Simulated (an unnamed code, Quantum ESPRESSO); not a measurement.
# RbCl (Pm-3m): phonons by linear response, part 3 of 4

Wanted: phonon bands, density of states and zone-centre response of RbCl (Pm-3m).

Quantum ESPRESSO 7.5; DFT LDA, scalar-relativistic, plane waves, GBRV ultrasoft pseudopotentials.

So far, highest frequency (cm⁻¹): step 7 (dispersion) 183. The relaxed cell has a = 3.783 Å (conventional setting).

## 8. Density of states

Sums over the zone need many more wavevectors than were solved, so the interpolation is sampled on a dense mesh.

Contents of matdyn.in:

```
&input
   asr = 'simple'
   flfrc = 'x.fc'
   dos = .true.
   fldos = 'x.dos'
   nk1 = 12
   nk2 = 12
   nk3 = 12
   deltaE = 1.0
/
```

Launch:

```sh
$ matdyn.x -in matdyn.in > matdyn.out
```

The program printed:

```text
[banner, memory and clock lines left out]
Program MATDYN v.7.5

 mass for atomic type   1 not given; uses mass from file x.fc
 mass for atomic type   2 not given; uses mass from file x.fc
```

Numbers from this step:

```yaml
share_of_modes_beyond_3i_cm_minus1_on_the_dense_interpolated_mesh: 0
zero_point_energy_per_atom: 19.03 meV
heat_capacity_at_300_k: 24.39 J/(mol atoms K)
vibrational_entropy_at_300_k: 44.78 J/(mol atoms K)
```

The phonon density of states has structure finer than the step of the table below, so its rows give means over 10 cm⁻¹, whole bins alone (the curve runs from 0 to 184 cm⁻¹). Peaks (cm⁻¹: height): total 58.0: 0.0891, 84.0: 0.119, 106.0: 0.0559, 147.0: 0.0963; Cl 106.0: 0.0514, 147.0: 0.0896; Rb 58.0: 0.0838, 84.0: 0.112.

Tetrahedra. The phonon density of states by wavenumber; means over each step; values in 1/cm⁻¹/cell:

```
wavenumber (cm⁻¹)    total       Cl       Rb
               10   3.4e-4   9.8e-5   2.5e-4
               20  0.00206   5.7e-4  0.00149
               30  0.00563  0.00143  0.00420
               40   0.0121  0.00267  0.00941
               50   0.0268  0.00431   0.0225
               60   0.0688  0.00482   0.0640
               70   0.0550  0.00418   0.0508
               80   0.0602  0.00451   0.0557
               90   0.0523  0.00423   0.0480
              100   0.0340   0.0194   0.0146
              110   0.0492   0.0438  0.00548
              120   0.0482   0.0404  0.00782
              130   0.0412   0.0357  0.00551
              140   0.0405   0.0366  0.00384
              150   0.0633   0.0596  0.00364
              160   0.0248   0.0230  0.00177
              170   0.0137   0.0117  0.00203
```

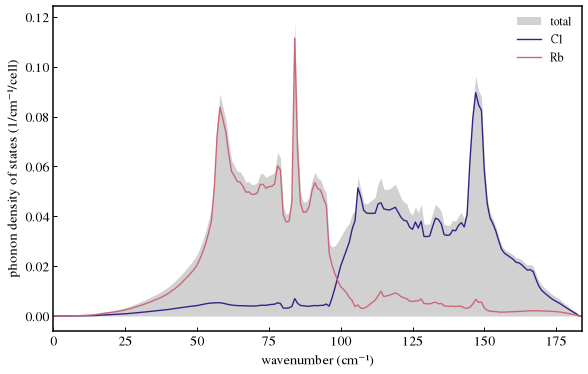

Phonon density of states against wavenumber.

Harmonic thermodynamic functions per atom, summed over the density of states scaled to three modes an atom; melting is ignored. Thermodynamic functions:

```
T (K)  F_vib (meV/atom)  S (J/mol-atom/K)  C_V (J/mol-atom/K)
    0             19.03                 0                   0
   50             17.79             7.484                13.1
  100             10.69             19.44               20.63
  200            -18.28             35.01               23.73
  300            -59.95             44.78               24.39
  400            -110.2             51.84               24.63
  500            -166.9             57.35               24.74
  600            -228.7             61.86                24.8
  700            -294.9             65.69               24.84
  800            -364.7             69.01               24.86
  900            -437.8             71.94               24.88
 1000            -513.7             74.56               24.89
```

At 300 K the heat capacity has reached 98 % of the Dulong-Petit value.

## 9. Modes with the sum rule

A rigid shift of the crystal must cost nothing, but grids and finite bases break this; the acoustic sum rule is imposed before the matrix is diagonalised again. With Born charges the intensities follow, and the static dielectric tensor.

Contents of dynmat.in:

```
&input
   fildyn = 'x.dyn1'
   asr = 'simple'
   lperm = .true.
/
```

Launch:

```sh
$ dynmat.x -in dynmat.in > dynmat.out
```

The program printed:

```text
[banner, memory and clock lines left out]
Program DYNMAT v.7.5

     Reading Dynamical Matrix from file x.dyn1
     ...Force constants read
     ...epsilon and Z* read
     A direction for q was not specified:TO-LO splitting will be absent

     Polarizability (A^3 units)
     multiply by 0.610586 for Clausius-Mossotti correction
         8.242604    0.000000    0.000000
         0.000000    8.242604    0.000000
         0.000000    0.000000    8.242604

     IR activities are in (D/A)^2/amu units

# mode   [cm-1]    [THz]      IR
    1     -0.00   -0.0000    0.0000
    2     -0.00   -0.0000    0.0000
    3      0.00    0.0000    0.0000
    4    120.57    3.6145    1.4043
    5    120.57    3.6145    1.4043
    6    120.57    3.6145    1.4043

Electronic dielectric permittivity tensor (relative, adimensional)
         2.913310    0.000000    0.000000
         0.000000    2.913310    0.000000
         0.000000    0.000000    2.913310

 ... with zone-center polar mode contributions
         6.719391    0.000000    0.000000
         0.000000    6.719391    0.000000
         0.000000    0.000000    6.719391
```

Read from the output:

```
highest optical zone-centre mode (no LO-TO term) : 120.6 cm⁻¹
lowest optical zone-centre mode                  : 120.6 cm⁻¹
mean static dielectric constant                  : 6.719
```

Zone-centre frequencies as printed; negative means imaginary. Modes:

```
mode  frequency (cm⁻¹)
   1                 0
   2                 0
   3                 0
   4             120.6
   5             120.6
   6             120.6
```

Degenerate modes summed, no LO-TO term. Infrared lines, with heights relative to the strongest:

```
position (cm⁻¹)  lines merged  label  IR intensity, relative
            121             3    T1u                     100
```

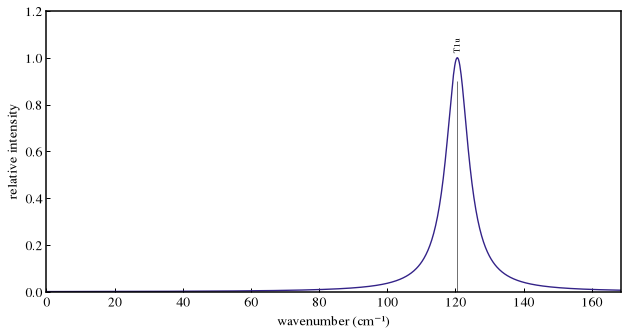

The infrared spectrum, broadened with Lorentzians of width 8 cm⁻¹; bars mark the lines.

Static dielectric tensor (ions relaxed, fixed cell):

```
6.72 0.00 0.00
0.00 6.72 0.00
0.00 0.00 6.72
```

The rule moves no optical mode by more than 0.2 cm⁻¹.

## 10. Sum rules set otherwise: a sum rule for molecules or wires on a crystal

This rule also removes rotations, which suits molecules and not a crystal; it is tried to see the harm.

Contents of dynmat.in:

```
&input
   fildyn = 'x.dyn1'
   asr = 'zero-dim'
   lperm = .true.
/
```

Launch:

```sh
$ dynmat.x -in dynmat.in > dynmat.out
```

The program printed:

```text
[banner, memory and clock lines left out]
Program DYNMAT v.7.5

     Reading Dynamical Matrix from file x.dyn1
     ...Force constants read
     ...epsilon and Z* read
     Acoustic Sum Rule: || Z*(ASR) - Z*(orig)|| =    2.469996E+00
     Acoustic Sum Rule: ||dyn(ASR) - dyn(orig)||=    7.783347E-02
     A direction for q was not specified:TO-LO splitting will be absent

     Polarizability (A^3 units)
     multiply by 0.610586 for Clausius-Mossotti correction
         8.242604    0.000000    0.000000
         0.000000    8.242604    0.000000
         0.000000    0.000000    8.242604

     IR activities are in (D/A)^2/amu units

# mode   [cm-1]    [THz]      IR
    1     -0.00   -0.0000    0.0000
    2     -0.00   -0.0000    0.0000
    3      0.00    0.0000    0.0000
    4      0.00    0.0000    0.0000
    5      0.00    0.0000    0.0000
    6    120.46    3.6112    1.4043

Electronic dielectric permittivity tensor (relative, adimensional)
         2.913310    0.000000    0.000000
         0.000000    2.913310    0.000000
         0.000000    0.000000    2.913310

 ... with zone-center polar mode contributions
         4.184305    1.270995    1.270995
         1.270995    4.184305    1.270995
         1.270995    1.270995    4.184305
```

The program raised no error, yet the settings are not those of a careful run.

The fault: a sum rule for molecules or wires on a crystal; 2 optical modes are projected out to zero frequency, as if they were rotations, and the static dielectric tensor is spoilt.

For a crystal the rule has to be 'simple' or 'crystal'.

Zone-centre frequencies as printed; negative means imaginary. Modes:

```
mode  frequency (cm⁻¹)
   1                 0
   2                 0
   3                 0
   4                 0
   5                 0
   6             120.5
```

## 11. Modes along a direction of q (1 0 0)

A longitudinal polar mode sets up a macroscopic field that stiffens it; the term hangs on the direction from which q goes to zero.

Contents of dynmat.in:

```
&input
   fildyn = 'x.dyn1'
   asr = 'simple'
   q(1) = 1.0
   q(2) = 0.0
   q(3) = 0.0
/
```

Launch:

```sh
$ dynmat.x -in dynmat.in > dynmat.out
```

The program printed:

```text
[banner, memory and clock lines left out]
Program DYNMAT v.7.5

     Reading Dynamical Matrix from file x.dyn1
     ...Force constants read
     ...epsilon and Z* read

     Polarizability (A^3 units)
     multiply by 0.610586 for Clausius-Mossotti correction
         8.242604    0.000000    0.000000
         0.000000    8.242604    0.000000
         0.000000    0.000000    8.242604

     IR activities are in (D/A)^2/amu units

# mode   [cm-1]    [THz]      IR
    1     -0.00   -0.0000    0.0000
    2     -0.00   -0.0000    0.0000
    3      0.00    0.0000    0.0000
    4    120.57    3.6145    1.4043
    5    120.57    3.6145    1.4043
    6    183.11    5.4894    1.4043
```

Read from the output:

```yaml
highest_mode_moved_by_the_lo_to_term: 183.1 cm⁻¹
```

Zone-centre frequencies as printed; negative means imaginary. Modes:

```
mode  frequency (cm⁻¹)
   1                 0
   2                 0
   3                 0
   4             120.6
   5             120.6
   6             183.1
```

The field moves one mode, from 121 to 183 cm⁻¹; the others stay.

## 12. The dispersion under another sum rule (asr no)

The sum rule corrects the force constants themselves, so it can shift branches at any wavevector, low ones most.

Contents of matdyn.in:

```
&input
   asr = 'no'
   flfrc = 'x.fc'
   flfrq = 'x.freq'
   flvec = 'x.modes'
   q_in_band_form = .true.
   q_in_cryst_coord = .true.
/
8
  0.0000000   0.0000000   0.0000000   8  ! GAMMA
  0.0000000   0.5000000   0.0000000   8  ! X
  0.5000000   0.5000000   0.0000000   8  ! M
  0.0000000   0.0000000   0.0000000   8  ! GAMMA
  0.5000000   0.5000000   0.5000000   8  ! R
  0.0000000   0.5000000   0.0000000   1  ! X
  0.5000000   0.5000000   0.5000000   8  ! R
  0.5000000   0.5000000   0.0000000   1  ! M
```

Launch:

```sh
$ matdyn.x -in matdyn.in > matdyn.out
```

The program printed:

```text
[banner, memory and clock lines left out]
Program MATDYN v.7.5

 mass for atomic type   1 not given; uses mass from file x.fc
 mass for atomic type   2 not given; uses mass from file x.fc
```

Numbers from this step:

* lowest frequency on the path: -4.672 cm⁻¹

Matdyn.x, sum rule no. Phonon branches along the path, in cm⁻¹:

```
    point  branch 1  branch 2  branch 3  branch 4  branch 5  branch 6
        Γ        -5        -5        -5       120       120       183
        X        60        60       105       105       113       168
        M        56        79        79        96       149       149
        Γ        -5        -5        -5       120       120       183
        R        86        86        86       144       144       144
        X        60        60       105       105       113       168
jump to R        86        86        86       144       144       144
        M        56        79        79        96       149       149
```

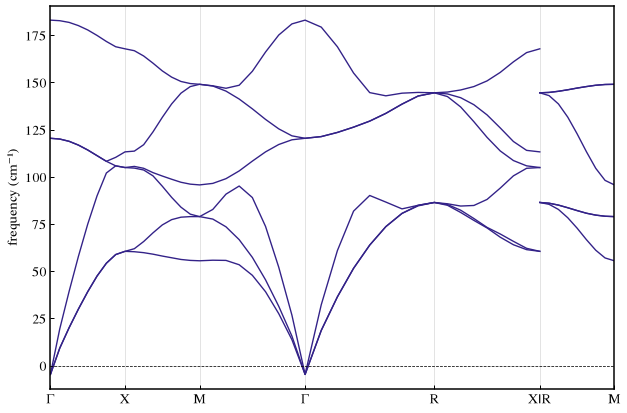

Phonon branches along the path.

At the labelled points the branches move by no more than 4.8 cm⁻¹.

## 13. A changed mass

Force constants don't depend on the masses, so an isotope effect costs no new response.

Contents of matdyn.in:

```
&input
   asr = 'simple'
   flfrc = 'x.fc'
   flfrq = 'x.freq'
   flvec = 'x.modes'
   q_in_band_form = .true.
   q_in_cryst_coord = .true.
   amass(1) = 85.468
   amass(2) = 70.9
/
8
  0.0000000   0.0000000   0.0000000   8  ! GAMMA
  0.0000000   0.5000000   0.0000000   8  ! X
  0.5000000   0.5000000   0.0000000   8  ! M
  0.0000000   0.0000000   0.0000000   8  ! GAMMA
  0.5000000   0.5000000   0.5000000   8  ! R
  0.0000000   0.5000000   0.0000000   1  ! X
  0.5000000   0.5000000   0.5000000   8  ! R
  0.5000000   0.5000000   0.0000000   1  ! M
```

Launch:

```sh
$ matdyn.x -in matdyn.in > matdyn.out
```

The program printed:

```text
[banner, memory and clock lines left out]
Program MATDYN v.7.5
```

Read from the output:

| Property | Result |
| --- | --- |
| lowest frequency on the path | 0 cm⁻¹ |

Matdyn.x, sum rule simple. Phonon branches along the path, in cm⁻¹:

```
    point  branch 1  branch 2  branch 3  branch 4  branch 5  branch 6
        Γ         0         0         0        97        97       147
        X        61        61        74        74       113       119
        M        56        68        73        73       114       114
        Γ         0         0         0        97        97       147
        R        86        86        86       102       102       102
        X        61        61        74        74       113       119
jump to R        86        86        86       102       102       102
        M        56        68        73        73       114       114
```

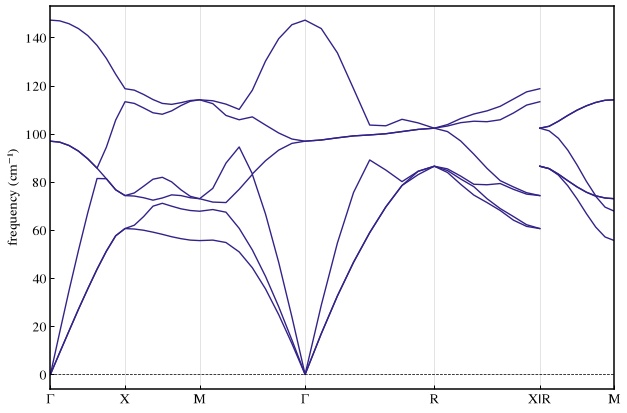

Phonon branches along the path.

The top of the path falls from 183 to 147 cm⁻¹, a ratio of 0.80; a mode of that atom alone would give 0.71.

(Continued in part 4 of 4.)

[Host names and launcher messages were left out of these logs when they were recorded.]

[Logs are printed without paths, hosts, clocks, repeated set-up lines and the standing remarks that a program may print on its own settings, such as how far it seeks lower states.]

[Hosts, paths, dates, database ids (printed as entryN), source tags and the programs' standing remarks are cut or masked in the printed files.]
